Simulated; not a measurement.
## ZrO2 (P2_1/c): La_Zr, q = 0

Wanted: the geometry of La_Zr at charge 0 in ZrO2 (P2_1/c), and the states that it brings. We take a cell of 96 host atoms with 1 Zr taken out and 1 La put in.

Main program and level: unnamed code; plane-wave PAW DFT, r2SCAN; relaxation and single points of a defect supercell.

## 1. The starting structure

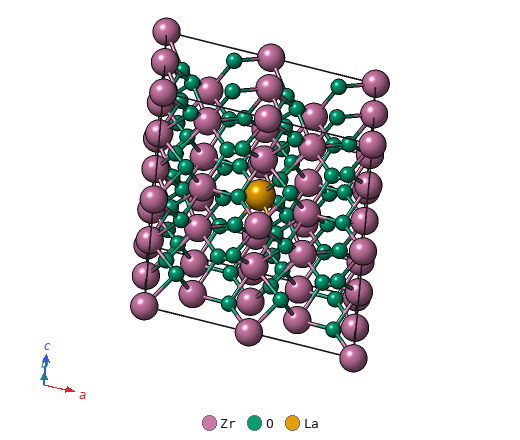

Start, viewed slightly off an axis; zirconium pink, oxygen teal, lanthanum orange. Bonds to atoms that aren't drawn are left out. Some periodic images of atoms are drawn too.

The cell holds 96 atoms: 31 Zr, 64 O and 1 La. Cell: a = 10.304 Å, b = 10.454 Å, c = 10.658 Å, α = 90.0°, β = 99.4°, γ = 90.0°. It derives from ZrO2 (space group P2_1/c). Nearest the centre at fractional (0.638, 0.521, 0.605): La88 at 0.00 Å, O90 at 2.05 Å, O24 at 2.07 Å, O68 at 2.15 Å, O77 at 2.16 Å, O91 at 2.17 Å, O93 at 2.26 Å, O58 at 2.27 Å.

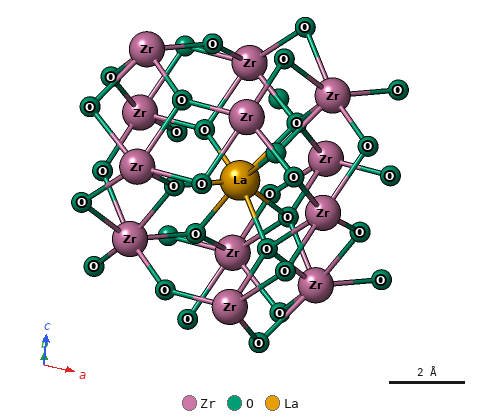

The atoms within 5 Å of the centre.

Known beforehand: the electronic dielectric constant, principal values (4.99, 5.46, 5.48), and the static one, principal values (17.55, 22.75, 24.92), computed on the host (DFPT, PBEsol, on the r2SCAN cell), and a cell off the functional's own equilibrium shifts the ionic part.

The cell's shortest repeat is 10.3 Å.

Spin is on, and the cell's moment is fixed at 1 μB.

## 2. Relaxation, r2SCAN

Each atom starts 0.05 Å or so off its site in a random direction. Forces are taken at one point at (¼, ¼, ¼). The electron count is odd, so at least one spin is unpaired; this run locks the moment at 1 μB.

q0_M1.relax/input.yaml reads:

```yaml
crystal:
  lattice:
    - [5.15224356, 0.0, 0.00176417]
    - [0.0, 5.22701853, 0.0]
    - [-0.87177064, 0.0, 5.25741753]
  atoms:
    - { symbol: Zr, position: [0.7238563, 0.95788826, 0.79024022] }
    - { symbol: Zr, position: [0.7238563, 0.54211174, 0.29024022] }
    - { symbol: Zr, position: [0.2761437, 0.45788826, 0.70975978] }
    - { symbol: Zr, position: [0.2761437, 0.04211174, 0.20975978] }
    - { symbol: O, position: [0.06920479, 0.16631108, 0.84402479] }
    - { symbol: O, position: [0.06920479, 0.33368892, 0.34402479] }
    - { symbol: O, position: [0.55039684, 0.25737204, 0.0220931] }
    - { symbol: O, position: [0.44960316, 0.75737204, 0.4779069] }
    - { symbol: O, position: [0.55039684, 0.24262796, 0.5220931] }
    - { symbol: O, position: [0.44960316, 0.74262796, 0.9779069] }
    - { symbol: O, position: [0.93079521, 0.66631108, 0.65597521] }
    - { symbol: O, position: [0.93079521, 0.83368892, 0.15597521] }
  supercell: [2, 2, 2]
  defects: [{ substitution: { at: 87, symbol: La } }]
basis:
  ecutwfc: 500
  xc_grid: 2
hamiltonian:
  xc: r2scan
  pseudopotentials: { kind: paw, paw: { folder: soft_1 } }
kpoints:
  mp_grid: { grid: [1, 1, 1], shift: [0.25, 0.25, 0.25] }
magnetization:
  spin_polarized: true
  initial_magnetization: 1
  spin_locking: { lock_magnetization: hard }
scf:
  occupations: { method: fixed }
  max_iter: 80
output:
  forces: true
  charged_corrections:
    epsilon: [[5.41, 0.0, 0.17], [0.0, 5.46, 0.0], [0.17, 0.0, 5.06]]
    static_epsilon: [[24.57, 0.0, 1.56], [0.0, 22.75, 0.0], [1.56, 0.0, 17.9]]
relax:
  f_tol: 0.02
  max_steps: 80
  random_displacement: { amplitude: 0.05, seed: 673 }
checkpoint:
  write: "../q0_M1.relax.run"
  compress: false
  write_wavefunctions: true
  write_every: 100000
```

Command:

```console
$ dft run input.yaml --threads 8 --pin off --max-ram 15073MiB --backend cpu --events-out ev --progress --plain --runs-dir out
```

Numbers of over 12 decimals in the logs are rounded to 6 here.

Output:

```text
[... repeated set-up lines and file paths are left out, and long positions are rounded to six places ...]
Warning: This run holds its total moment fixed (magnetization.spin_locking.lock_magnetization: hard) and mixes its density by anderson or broyden (scf.mixing.algorithm, typed or taken by auto). [...]
Engine: dft, aarch64-unknown-linux-gnu
Pseudopotentials: kind: paw
Pseudopotential: Zr, paw, valence charge 12, recommended cutoff 500 eV (meta_gga), soft_1/Zr.paw
Pseudopotential: O, paw, valence charge 6, recommended cutoff 500 eV (meta_gga), soft_1/O.paw
Pseudopotential: La, paw, valence charge 11, recommended cutoff 500 eV (meta_gga), soft_1/La.paw
Functional definition: r2SCAN
  parameter k0 = 0.174
  parameter k1 = 0.065
  parameter a1 = 4.9479
  exchange = r2scan_x(k0 = k0, k1 = k1, a1 = a1)
  correlation = r2scan_c
Crystal: 96 atoms, lattice volume = 1132.759 Å³
Basis set: ecut = 500 eV, 28759 PW (Γ), exchange–correlation on 160×160×160 points (8 copies of the dense FFT grid, shifted against one another)
Bands: 480, of which v1, the nominal top of the filled ones, is band 384 counted from 1 (383 counted from 0)
Symmetry: 1 space group operations
k-points: 1
Non-local potential: Zr, projectors of the file, l = 0: 3, l = 1: 2, l = 2: 2, l = 3: 1
Non-local potential: O, projectors of the file, l = 0: 2, l = 1: 2, l = 2: 1
Non-local potential: La, projectors of the file, l = 0: 3, l = 1: 2, l = 2: 2, l = 3: 3
PAW form: soft (Blöchl's): semilocal exchange-correlation on the pseudo side does not see the compensation charge
PAW frozen core: Zr, regenerated for the run's functional (the file was generated under x = pbe(κ = 0.804, μ = 0.219515), c = pbe(β = 0.066725))
PAW frozen core: O, regenerated for the run's functional (the file was generated under x = pbe(κ = 0.804, μ = 0.219515), c = pbe(β = 0.066725))
PAW frozen core: La, regenerated for the run's functional (the file was generated under x = pbe(κ = 0.804, μ = 0.219515), c = pbe(β = 0.066725))
PAW one-centre angular grid: Zr, 590 points (default); XC on 160 Gauss nodes
PAW one-centre angular grid: O, 302 points (default); XC on 160 Gauss nodes
PAW one-centre angular grid: La, 974 points (default); XC on 160 Gauss nodes
Initial density: superposition of atomic densities (chi_scale 0.1, normalization cell, long waves kept (reshape's long-wave potential 0.05 eV rms))
Starting moments: Σ|m| = 1 μB on 96 of 96 sites
Initial wavefunctions: pseudopotential atomic-orbital guess
Functional: x = r2scan, c = r2scan; τ floored in thin density (d = 2e-4 eV/Å³)
SCF iter   1: F=—  HF=-172884.066977 eV  |F-HF|=—  |Δ(HF+E_count)|=         —  Δρ=3.23e-2 (↑3.19e-2 ↓3.23e-2)  dr2=5.77e1  dr2_τ=2.19e0  dr2_m=1.16e-1  M=1.000 μB ∫|m|=1.079 μB  β_m=1.20  ethr=3.10e-3  ⟨swp⟩=5.0  Hψ=2638  notcnv=0  defer=186
preconditioner: auto → Resta (q_TF=auto, 2.557 Å⁻¹)  ε∞=3.8  [insulator: Δε(μ)=0.078 eV  Ē_g=17.631 eV  n_scr=316 (ndim 8)  ℏωp=29.3 eV  f_vac=0.000  ε∞_Penn≈3.8]
spin=Collinear: Resta preconditioning applied to the charge; magnetization (m = ρ↑ − ρ↓) channel mixes plain (no charge-response kernel on spin).
SCF iter   2: F=—  HF=-172882.087932 eV  |F-HF|=—  |Δ(HF+E_count)|=    1.98e0  Δρ=2.34e-2 (↑2.19e-2 ↓2.34e-2)  dr2=2.23e1  dr2_τ=3.12e-1  dr2_m=2.96e-1  M=1.000 μB ∫|m|=1.311 μB  β_m=1.20  ethr=3.10e-3  ⟨swp⟩=2.0  Hψ=1488  notcnv=0  defer=182  κ⁻¹=1.0e0(r=1)
SCF iter   3: F=—  HF=-172884.417004 eV  |F-HF|=—  |Δ(HF+E_count)|=    2.33e0  Δρ=1.51e-2 (↑1.46e-2 ↓1.51e-2)  dr2=7.71e0  dr2_τ=1.31e-1  dr2_m=1.16e-1  M=1.000 μB ∫|m|=1.293 μB  β_m=1.20  ethr=2.91e-3  ⟨swp⟩=3.0  Hψ=1251  notcnv=0  defer=186  κ⁻¹=2.7e-1(r=2)
SCF iter   4: F=—  HF=-172885.427327 eV  |F-HF|=—  |Δ(HF+E_count)|=    1.01e0  Δρ=9.05e-3 (↑8.69e-3 ↓9.05e-3)  dr2=2.64e0  dr2_τ=4.44e-2  dr2_m=2.87e-2  M=1.000 μB ∫|m|=1.269 μB  β_m=1.20  ethr=1.00e-3  ⟨swp⟩=2.0  Hψ=1121  notcnv=0  defer=189  κ⁻¹=5.5e-2(r=3)
SCF iter   5: F=—  HF=-172885.607693 eV  |F-HF|=—  |Δ(HF+E_count)|=   1.80e-1  Δρ=3.76e-3 (↑3.76e-3 ↓3.76e-3)  dr2=5.12e-1  dr2_τ=9.67e-3  dr2_m=1.10e-2  M=1.000 μB ∫|m|=1.209 μB  β_m=1.20  ethr=3.45e-4  ⟨swp⟩=2.0  Hψ=1429  notcnv=0  defer=187  κ⁻¹=2.3e-2(r=4)
SCF iter   6: F=—  HF=-172885.641629 eV  |F-HF|=—  |Δ(HF+E_count)|=   3.39e-2  Δρ=2.87e-3 (↑1.59e-3 ↓2.87e-3)  dr2=1.78e-1  dr2_τ=3.67e-3  dr2_m=1.45e-2  M=1.000 μB ∫|m|=1.196 μB  β_m=1.20  ethr=6.68e-5  ⟨swp⟩=2.5  Hψ=1238  notcnv=0  defer=189  κ⁻¹=3.1e-3(r=5)
SCF iter   7: F=—  HF=-172885.644077 eV  |F-HF|=—  |Δ(HF+E_count)|=   2.45e-3  Δρ=1.20e-3 (↑1.20e-3 ↓1.16e-3)  dr2=5.26e-2  dr2_τ=1.04e-3  dr2_m=4.07e-4  M=1.000 μB ∫|m|=1.192 μB  β_m=1.20  ethr=2.32e-5  ⟨swp⟩=2.5  Hψ=1492  notcnv=0  defer=189  κ⁻¹=2.3e-3(r=6)
SCF iter   8: F=—  HF=-172885.656267 eV  |F-HF|=—  |Δ(HF+E_count)|=   1.22e-2  Δρ=1.38e-3 (↑7.33e-4 ↓1.38e-3)  dr2=3.26e-2  dr2_τ=8.17e-4  dr2_m=3.67e-3  M=1.000 μB ∫|m|=1.194 μB  β_m=1.20  ethr=6.86e-6  ⟨swp⟩=2.0  Hψ=1397  notcnv=0  defer=189  κ⁻¹=2.3e-4(r=7)
SCF iter   9: F=—  HF=-172885.659820 eV  |F-HF|=—  |Δ(HF+E_count)|=   3.55e-3  Δρ=5.45e-4 (↑4.93e-4 ↓5.45e-4)  dr2=7.15e-3  dr2_τ=1.82e-4  dr2_m=2.66e-4  M=1.000 μB ∫|m|=1.194 μB  β_m=1.20  ethr=4.26e-6  ⟨swp⟩=2.0  Hψ=1490  notcnv=0  defer=189  κ⁻¹=1.3e-4(r=8)
SCF iter  10: F=—  HF=-172885.661385 eV  |F-HF|=—  |Δ(HF+E_count)|=   1.57e-3  Δρ=2.38e-4 (↑1.98e-4 ↓2.38e-4)  dr2=1.50e-3  dr2_τ=3.14e-5  dr2_m=4.98e-5  M=1.000 μB ∫|m|=1.194 μB  β_m=1.20  ethr=9.32e-7  ⟨swp⟩=2.0  Hψ=1667  notcnv=0  defer=189  κ⁻¹=7.0e-5(r=8)
SCF iter  11: F=—  HF=-172885.661753 eV  |F-HF|=—  |Δ(HF+E_count)|=   3.67e-4  Δρ=9.78e-5 (↑9.51e-5 ↓9.78e-5)  dr2=3.09e-4  dr2_τ=7.64e-6  dr2_m=6.86e-6  M=1.000 μB ∫|m|=1.194 μB  β_m=1.20  ethr=1.95e-7  ⟨swp⟩=2.0  Hψ=1488  notcnv=0  defer=189  κ⁻¹=8.5e-5(r=8)
SCF iter  12: F=—  HF=-172885.661857 eV  |F-HF|=—  |Δ(HF+E_count)|=   1.04e-4  Δρ=5.30e-5 (↑4.98e-5 ↓5.30e-5)  dr2=8.50e-5  dr2_τ=2.03e-6  dr2_m=7.92e-7  M=1.000 μB ∫|m|=1.193 μB  β_m=1.20  ethr=4.03e-8  ⟨swp⟩=2.0  Hψ=1487  notcnv=0  defer=189  κ⁻¹=3.6e-5(r=8)
SCF iter  13: F=—  HF=-172885.661896 eV  |F-HF|=—  |Δ(HF+E_count)|=   3.87e-5  Δρ=2.66e-5 (↑2.44e-5 ↓2.66e-5)  dr2=1.63e-5  dr2_τ=5.81e-7  dr2_m=5.00e-7  M=1.000 μB ∫|m|=1.193 μB  β_m=1.20  ethr=1.11e-8  ⟨swp⟩=2.0  Hψ=1487  notcnv=0  defer=189  κ⁻¹=2.8e-5(r=8)
SCF iter  14: F=—  HF=-172885.661905 eV  |F-HF|=—  |Δ(HF+E_count)|=   9.68e-6  Δρ=1.59e-5 (↑1.45e-5 ↓1.59e-5)  dr2=6.46e-6  dr2_τ=1.87e-7  dr2_m=1.48e-7  M=1.000 μB ∫|m|=1.193 μB  β_m=1.20  ethr=1.30e-9  ⟨swp⟩=3.0  Hψ=2444  notcnv=0  κ⁻¹=1.5e-5(r=8)
[...]
relax step   9: F+E_penalty+E_count = -172890.15417344 eV  Δ(F+E_penalty+E_count) = -5.588e-3 eV  max|allowed force component| = 5.357e-2 eV/Å  Δτ_max = 0.0122 Å  (8 SCF iters, dr2 threshold 2.27e-6 eV, accepted)
relax step  10: F+E_penalty+E_count = -172890.15538098 eV  Δ(F+E_penalty+E_count) = -1.208e-3 eV  max|allowed force component| = 3.819e-2 eV/Å  Δτ_max = 0.0070 Å  (8 SCF iters, dr2 threshold 4.84e-7 eV, accepted)
SCF iter   1: F=—  HF=-172890.156706 eV  |F-HF|=—  |Δ(HF+E_count)|=         —  Δρ=2.31e-4 (↑9.81e-5 ↓2.31e-4)  dr2=5.51e-4  dr2_τ=1.19e-3  dr2_m=1.50e-4  M=1.000 μB ∫|m|=1.195 μB  β_m=1.20  ethr=5.70e-7  ⟨swp⟩=4.5  Hψ=1828  notcnv=0  defer=189
SCF iter   2: F=—  HF=-172890.157706 eV  |F-HF|=—  |Δ(HF+E_count)|=   1.00e-3  Δρ=8.60e-5 (↑8.60e-5 ↓8.07e-5)  dr2=1.80e-4  dr2_τ=3.34e-6  dr2_m=1.25e-6  M=1.000 μB ∫|m|=1.195 μB  β_m=1.20  ethr=7.18e-8  ⟨swp⟩=2.5  Hψ=1793  notcnv=0  defer=178  κ⁻¹=1.0e0(r=1)
SCF iter   3: F=—  HF=-172890.157722 eV  |F-HF|=—  |Δ(HF+E_count)|=   1.63e-5  Δρ=5.45e-5 (↑5.38e-5 ↓5.45e-5)  dr2=5.92e-5  dr2_τ=1.59e-6  dr2_m=7.02e-7  M=1.000 μB ∫|m|=1.195 μB  β_m=1.20  ethr=2.35e-8  ⟨swp⟩=2.0  Hψ=1232  notcnv=0  defer=178  κ⁻¹=4.2e-2(r=2)
SCF iter   4: F=—  HF=-172890.155933 eV  |F-HF|=—  |Δ(HF+E_count)|=   1.79e-3  Δρ=3.27e-5 (↑3.27e-5 ↓3.18e-5)  dr2=2.22e-5  dr2_τ=4.88e-7  dr2_m=3.88e-8  M=1.000 μB ∫|m|=1.195 μB  β_m=1.20  ethr=7.72e-9  ⟨swp⟩=2.0  Hψ=916  notcnv=0  defer=178  κ⁻¹=5.6e-3(r=3)
SCF iter   5: F=—  HF=-172890.155940 eV  |F-HF|=—  |Δ(HF+E_count)|=   6.83e-6  Δρ=1.41e-5 (↑8.99e-6 ↓1.41e-5)  dr2=3.59e-6  dr2_τ=1.10e-7  dr2_m=3.44e-7  M=1.000 μB ∫|m|=1.195 μB  β_m=1.20  ethr=2.90e-9  ⟨swp⟩=2.0  Hψ=1478  notcnv=0  defer=178  κ⁻¹=8.1e-4(r=4)
SCF iter   6: F=—  HF=-172890.155940 eV  |F-HF|=—  |Δ(HF+E_count)|=   6.77e-7  Δρ=5.88e-6 (↑5.39e-6 ↓5.88e-6)  dr2=8.51e-7  dr2_τ=1.62e-8  dr2_m=1.16e-8  M=1.000 μB ∫|m|=1.195 μB  β_m=1.20  ethr=4.68e-10  ⟨swp⟩=2.0  Hψ=1360  notcnv=0  defer=178  κ⁻¹=3.1e-4(r=5)
SCF iter   7: F=—  HF=-172890.155941 eV  |F-HF|=—  |Δ(HF+E_count)|=   2.34e-7  Δρ=3.57e-6 (↑3.40e-6 ↓3.57e-6)  dr2=2.57e-7  dr2_τ=5.96e-9  dr2_m=6.51e-9  M=1.000 μB ∫|m|=1.195 μB  β_m=1.20  ethr=1.11e-10  ⟨swp⟩=2.0  Hψ=1383  notcnv=0  defer=178  κ⁻¹=6.6e-5(r=6)
SCF iter   8: F=-172890.155941 eV  HF=-172890.155941 eV  |F-HF|=1.56e-8  |Δ(HF+E_count)|=   8.83e-8  Δρ=1.11e-6 (↑1.07e-6 ↓1.11e-6)  dr2=2.19e-8  dr2_τ=6.84e-10  dr2_m=1.79e-10  M=1.000 μB ∫|m|=1.195 μB  ethr=1.30e-11  ⟨swp⟩=3.5  Hψ=2570  notcnv=0
SCF 11 converged in 8 iterations: F = -172890.155941 eV  dr2 = 2.19e-8
relax step  11: F+E_penalty+E_count = -172890.15594065 eV  Δ(F+E_penalty+E_count) = -5.597e-4 eV  max|allowed force component| = 1.672e-2 eV/Å  Δτ_max = 0.0060 Å  (8 SCF iters, accepted)
NSCF: frozen V_eff on 1 k-points
the band table was solved once a step of the walk had ended and its energy, with any forces and stress, was formed, with the checks that follow a solve (4007 applications of the Hamiltonian). They found nothing against the state; [...]
iter 1 solved again at ethr=2.87e-12 eV; its pass at ethr=3.10e-3 eV (dr2=2.20e-8 eV) is discarded
SCF iter   1: F=—  HF=-172890.155941 eV  |F-HF|=—  |Δ(HF+E_count)|=         —  Δρ=1.11e-6 (↑1.07e-6 ↓1.11e-6)  dr2=2.19e-8  dr2_τ=6.84e-10  dr2_m=1.80e-10  M=1.000 μB ∫|m|=1.195 μB  β_m=1.20  ethr=2.87e-12  ⟨swp⟩=2.0  Hψ=3294  notcnv=0
SCF iter   2: F=-172890.155941 eV  HF=-172890.155941 eV  |F-HF|=1.02e-8  |Δ(HF+E_count)|=   7.92e-9  Δρ=7.87e-7 (↑7.87e-7 ↓7.84e-7)  dr2=1.19e-8  dr2_τ=3.28e-10  dr2_m=8.80e-12  M=1.000 μB ∫|m|=1.195 μB  ethr=2.86e-12  ⟨swp⟩=2.0  Hψ=1735  notcnv=0
SCF 12 converged in 2 iterations: F = -172890.155941 eV  dr2 = 1.19e-8
NSCF: frozen V_eff on 1 k-points
the band table was solved once a step of the walk had ended and its energy, with any forces and stress, was formed, with the checks that follow a solve (2699 applications of the Hamiltonian). They found nothing against the state; [...]
SCF converged after 2 iterations
Stability not checked: this state was not tested for a lower state beside it, because the mixer in use, unlike msr1, does not test its closes by its own steps (another_mixer; see scf.mixing.algorithm and scf.lower_state_search)
Magnetization: 1.0000 μB (384.0000 up, 383.0000 down)
Absolute magnetization: 1.1958 μB (∫|ρ↑−ρ↓|, with the PAW one-centre terms)
Spin contamination: 0.0081 ħ² per cell (⟨S²⟩ above its minimum at these occupations)
Per-site moments (μB) at R_I (Å): [(-0.00642937, 0.833529), (-1.6877754890457752e-5, 0.847127), (0.00216742, 0.842035), [... 93 left out ...]
Free energy (F): -172890.155941 eV
Harris-Foulkes:  -172890.155941 eV  (|F-HF|=1.02e-8)
Internal energy: -172890.155941 eV  (E = F + TS)
E sigma→0 (E₀):  -172890.155941 eV
Fermi energy:    10.023614 (↑ 10.017607, ↓ 10.023614) eV
--- Per-component energies (eV) ---
  E_band       = -3479.225086
  E_kinetic    = 20929.304960
  E_local      = -39644.064198  (includes V_loc(G=0)·N_el)
  E_nonlocal   = 5614.205980
  E_hartree    = 13894.904708
  E_xc         = -9377.676032
  E_vxc        = -13076.802648  (∫ρ·V_xc dr)
  E_paw        = -108379.298050  (= ΣΔE_a)
  E_vpaw       = -5889.249074  (= ΣTr[D̂ρ^β])
  E_aug_tail   = 0.017019  (compensation charges beyond the density's cutoff)
  E_vtau       = 797.554310  (kinetic-family band-sum trace: ∫τ·v_τ [+ j·A + Jᵃ·Aᵃ] dr)
  E_ewald      = -55920.467323
  E_core_change = -7.083006  (= ΣΔE_core)
  E_smearing   = -0.000000  (= −TS)
  E_closure    = 0.000000  (closes the sum)
  Σ components = -172890.155941   (vs F -172890.155941, Δ=0.00e0)
--- Forces (eV/Å), atoms counted from 1 ---
  atom   1  Zr     0.00038007    -0.01669983    -0.00476533
  atom   2  Zr    -0.01095637    -0.00642861    -0.00206071
  [... 21 atoms left out ...]
  atom  24  O      0.00047896    -0.00390439    -0.00171443
  [... 33 atoms left out ...]
  atom  58  O     -0.00184572    -0.00321279    -0.00436503
  [... 9 atoms left out ...]
  atom  68  O      0.00306979    -0.00353127     0.00488671
  [... 8 atoms left out ...]
  atom  77  O     -0.00431205     0.00102752    -0.00575153
  [... 9 atoms left out ...]
  atom  87  Zr     0.00009573    -0.00275634    -0.00165803
  atom  88  La    -0.00320634    -0.00348621     0.00279324
  [... 1 atom left out ...]
  atom  90  O     -0.00273762     0.00456912     0.00416148
  atom  91  O     -0.00366934     0.00649428    -0.00338459
  [... 1 atom left out ...]
  atom  93  O     -0.00177396    -0.00001549     0.00485678
  [... 3 atoms left out ...]
  max |Σ_I F_I| component: 6.61e-4 eV/Å
--- Band table (eV) ---
  k-point 0 ↑: bands = ["-38.9972", "-38.9495", "-38.9141", "-38.9090", [... 472 left out ...] "17.4370", "17.4688", "17.4885", "17.5317"]
  k-point 0 ↓: bands = ["-39.0087", "-38.9469", "-38.9142", "-38.9092", [... 472 left out ...] "17.4406", "17.4728", "17.4931", "17.5363"]
--- Relaxed structure (11 steps of the walk, 11 accepted, 0 SCFs on fresh bases) ---
  F+E_penalty+E_count = -172890.15594065 eV   max|allowed force component| = 1.672e-2 eV/Å
  atoms:
    - { symbol: Zr, position: [0.354764, 0.483610, 0.380735] }
    - { symbol: Zr, position: [0.363728, 0.271045, 0.144923] }
    [... 21 atoms left out ...]
    - { symbol: O, position: [0.417705, 0.421922, 0.572529] }
    [... 33 atoms left out ...]
    - { symbol: O, position: [0.736073, 0.359826, 0.486024] }
    [... 9 atoms left out ...]
    - { symbol: O, position: [0.740409, 0.365372, 0.752693] }
    [... 8 atoms left out ...]
    - { symbol: O, position: [0.526377, 0.581024, 0.403412] }
    [... 9 atoms left out ...]
    - { symbol: Zr, position: [0.637340, 0.732113, 0.856414] }
    - { symbol: La, position: [0.627571, 0.509371, 0.609611] }
    [... 1 atom left out ...]
    - { symbol: O, position: [0.534525, 0.689210, 0.672732] }
    - { symbol: O, position: [0.779549, 0.631553, 0.504020] }
    [... 1 atom left out ...]
    - { symbol: O, position: [0.781734, 0.625055, 0.768777] }
    [... 3 atoms left out ...]
```

Elapsed: 14 min, on 8 threads of Arm Neoverse V1, shared host; peak memory 7.8 GiB.

(Continued in part 2 of 2.)

[Logs are printed without paths, hosts, clocks, repeated set-up lines and the standing remarks that a program may print on its own settings, such as how far it seeks lower states.]

[Hosts, paths, dates, database ids (printed as entryN), source tags and the programs' standing remarks are cut or masked in the printed files.]

[A defect's name tells the site on which it was built; relaxed atoms can leave that site.]

[For some hosts the program warned that the k-mesh of the response run may be too coarse for force constants and the static dielectric constant; such warnings are not shown here.]
